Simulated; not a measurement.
Run report: Ru, single-point calculation

The run: single-point calculation of Ru (Im-3m, 1 atom in the cell). Method and program: DFT PBE, scalar-relativistic, plane waves, PAW, no spin polarisation.

The structure was made by swapping elements on the sites of another compound; it need not be a known phase. It belongs to a series of runs on one base structure; here: Nb replaced by Ru, lengths x 0.934, a random strain and shift of atoms within the space group. Figures and captions count atoms from 1; the log counts them from 0 in places.

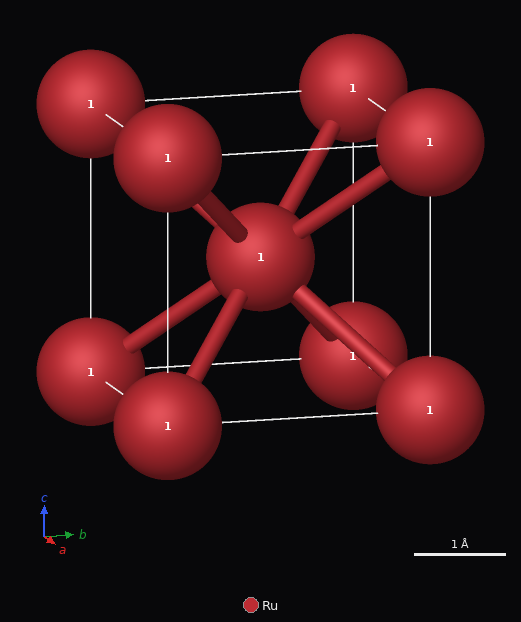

Fig. 1: The structure as given in the input (ball-and-stick view of the cell 2 times as large as that of the calculation, set on its symmetry axes, seen slightly off an axis; atoms are numbered from 1 in the order of the input). Near neighbours in the crystal (not all of them lie inside the picture): Ru has 8 Ru at 2.61 Å.

**Input**
```yaml
crystal:
  lattice:
    - [-1.5088918566, 1.5088918566, 1.5088918566]
    - [1.5088918566, -1.5088918566, 1.5088918566]
    - [1.5088918566, 1.5088918566, -1.5088918566]
  atoms:
    - { symbol: Ru, position: [0.0, 0.0, 0.0] }
basis:
  ecutwfc: 420
kpoints:
  mp_grid: { grid: [8, 8, 8] }
hamiltonian:
  xc: pbe
scf:
  occupations: { method: gaussian, width: 0.1 }
output:
  forces: true
  stress: true
  eigenvalues: true
```

Run on 1 thread of an x86-64 CPU, shared host.

Launch command:
```bash
dft run input.yaml --threads 1 --pin off --max-ram 1331MiB --backend cpu --events-out ev --progress --plain --runs-dir out
```

**The program's output**
```
Engine: dft, x86_64-unknown-linux-gnu
Pseudopotentials: kind: paw
Pseudopotential: Ru, paw, valence charge 16, recommended cutoff 420 eV (normal), Ru.paw
Functional definition: PBE
  parameter kappa = 0.804
  parameter beta = 0.06672455060314922
  exchange = pbe_x(kappa = kappa, mu = beta*pi^2/3)
  correlation = pbe_c(beta = beta)
Crystal: 1 atoms, lattice volume = 13.742 Å³
Basis set: ecut = 420 eV, 249 PW (Γ), exchange–correlation on 36×36×36 points (8 copies of the dense FFT grid, shifted against one another)
Bands: 12, of which v1, the nominal top of the filled ones, is band 8 counted from 1 (7 counted from 0)
Symmetry: 48 space group operations
Space group: Im-3m (ITA 229), of the structure as read, at distance tolerance 2.4e-5 Å
k-points: 29 of 512
Non-local potential: Ru, projectors of the file, l = 0: 3, l = 1: 2, l = 2: 2, l = 3: 1
PAW form: soft (Blöchl's): semilocal exchange-correlation on the pseudo side does not see the compensation charge
PAW one-centre angular grid: Ru, 590 points (default); XC on 64 Gauss nodes
Initial density: superposition of atomic densities (neutral atoms: chi_scale 0, normalization atom), corrected by the library's trained network
Initial wavefunctions: pseudopotential atomic-orbital guess
Functional: x = pbe(κ = 0.804, μ = 0.2195149727645171), c = pbe(β = 0.06672455060314922)
SCF iter   1: F=—  HF=-5878.075465 eV  |F-HF|=—  |Δ(HF+E_count)|=         —  Δρ=4.79e-3  dr2=5.49e-4  ethr=1.77e-3  ⟨swp⟩=5.0  Hψ=1905  notcnv=0
preconditioner: auto → none  [metal: Δε(μ)=0.096 eV  Ē_g=11.265 eV  σ=0.100 eV  W_gap=0.43  n_scr=0 (ndim 8)  ℏωp=28.3 eV  f_vac=0.000  D(μ)=1.80/eV (n_scr^D=18)]
SCF iter   2: F=—  HF=-5878.075377 eV  |F-HF|=—  |Δ(HF+E_count)|=   8.81e-5  Δρ=2.41e-3  dr2=1.45e-4  ethr=3.43e-6  ⟨swp⟩=2.0  Hψ=786  notcnv=0
SCF iter   3: F=—  HF=-5878.075535 eV  |F-HF|=—  |Δ(HF+E_count)|=   1.59e-4  Δρ=4.14e-4  dr2=2.25e-5  ethr=9.04e-7  ⟨swp⟩=2.2  Hψ=491  notcnv=0
SCF iter   4: F=—  HF=-5878.075525 eV  |F-HF|=—  |Δ(HF+E_count)|=   1.01e-5  Δρ=1.10e-4  dr2=1.26e-6  ethr=1.41e-7  ⟨swp⟩=2.3  Hψ=549  notcnv=0
iter 5 did not close the SCF: its close was put off for the readings that it lacked (scf_convergence_deferred on its scf_iter line)
SCF iter   5: F=-5878.075525 eV  HF=-5878.075525 eV  |F-HF|=7.60e-9  |Δ(HF+E_count)|=   2.80e-7  Δρ=1.63e-5  dr2=9.93e-9  ethr=7.85e-9  ⟨swp⟩=2.3  Hψ=496  notcnv=0
SCF iter   6: F=-5878.075525 eV  HF=-5878.075525 eV  |F-HF|=1.97e-9  |Δ(HF+E_count)|=   1.07e-8  Δρ=5.93e-6  dr2=3.70e-9  ethr=6.21e-11  ⟨swp⟩=1.7  Hψ=1071  notcnv=0
SCF 1 converged in 6 iterations: F = -5878.075525 eV  dr2 = 3.70e-9
  greatest PAW one-centre occupation: 0.998 electrons in one spin orbital (limit 2), on the Ru atom at site 0 (counted from 0), in its partial waves of l = 0
SCF converged after 6 iterations
Free energy (F): -5878.075525 eV
Harris-Foulkes:  -5878.075525 eV  (|F-HF|=1.97e-9)
Internal energy: -5878.066534 eV  (E = F + TS)
E sigma→0 (E₀):  -5878.071030 eV
Entropy (-TS):   -0.008991 eV (-8.991 meV/atom)
Fermi energy:    23.390315 eV
--- Per-component energies (eV) ---
  E_band       = -56.058538
  E_kinetic    = 514.951067
  E_local      = -1271.856312  (includes V_loc(G=0)·N_el)
  E_nonlocal   = 344.145345
  E_hartree    = 409.024304
  E_xc         = -190.495386
  E_vxc        = -239.153174  (∫ρ·V_xc dr)
  E_paw        = -3461.121409  (= ΣΔE_a)
  E_vpaw       = -222.196288  (= ΣTr[D̂ρ^β])
  E_aug_tail   = -0.000195  (compensation charges beyond the density's cutoff)
  E_ewald      = -2222.713948
  E_smearing   = -0.008991  (= −TS)
  E_closure    = 0.000000  (closes the sum)
  Σ components = -5878.075525   (vs F -5878.075525, Δ=0.00e0)
--- Forces (eV/Å), atoms counted from 1 ---
  atom   1  Ru     0.00000000    -0.00000000    -0.00000000
  max |Σ_I F_I| component: 1.17e-31 eV/Å
--- Stress (GPa, compression-positive) ---
       10.283835       0.000000      -0.000000
        0.000000      10.283835       0.000000
       -0.000000      -0.000000      10.283835
  P = ⅓ Tr σ = 10.2838 GPa (102.838 kbar)
--- Band table (eV; the first three rows and the last of 29) ---
  k-point 0: bands = ["-49.8103", "-19.2034", "-19.2034", "-19.2034", "15.2694", "20.4638", "20.4638", "20.4638", "23.2463", "23.2463", "40.2593", "40.2593"]
  k-point 1: bands = ["-49.7832", "-19.3625", "-19.2546", "-19.2040", "15.9341", "20.1583", "20.4296", "21.0591", "22.9066", "23.2702", "40.5291", "40.8550"]
  k-point 2: bands = ["-49.7175", "-19.7369", "-19.3766", "-19.2054", "17.2177", "19.4899", "20.6000", "22.6865", "22.7741", "23.3879", "39.7145", "39.8331"]
  k-point 28: bands = ["-49.4884", "-19.9384", "-19.9384", "-19.9384", "16.9262", "16.9262", "25.2012", "25.2012", "25.2012", "32.7499", "32.7499", "32.7499"]
```

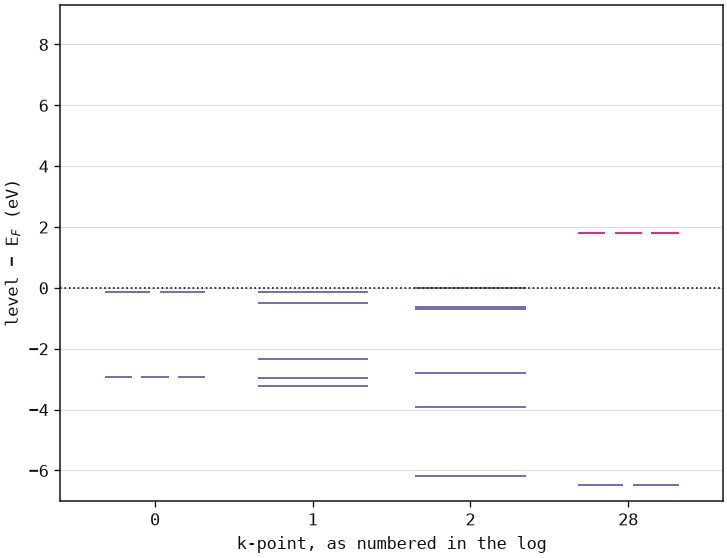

Fig. 2: Kohn–Sham levels near the Fermi level (dotted) at the few k-points that the log prints; levels within 0.02 eV of each other stand side by side. The system is metallic on the full mesh.

**Summary**

| quantity | value |
| --- | --- |
| outcome | converged |
| space group (tolerance 0.01 Å) | Im-3m (229) |
| electrons treated | 16 |
| free energy | −5878.0755 eV |
| Fermi energy | 23.390 eV |
| gap on the k-point mesh | none (metallic) |
| pressure | 10.28 GPa |
| largest force (length of the vector) | under 0.001 eV/Å |
| wall time | 1.1 s |
| peak memory | 0.28 GiB |

**Notes**

The cell is under a pressure of 10.3 GPa at this level, so it is not at its equilibrium volume.
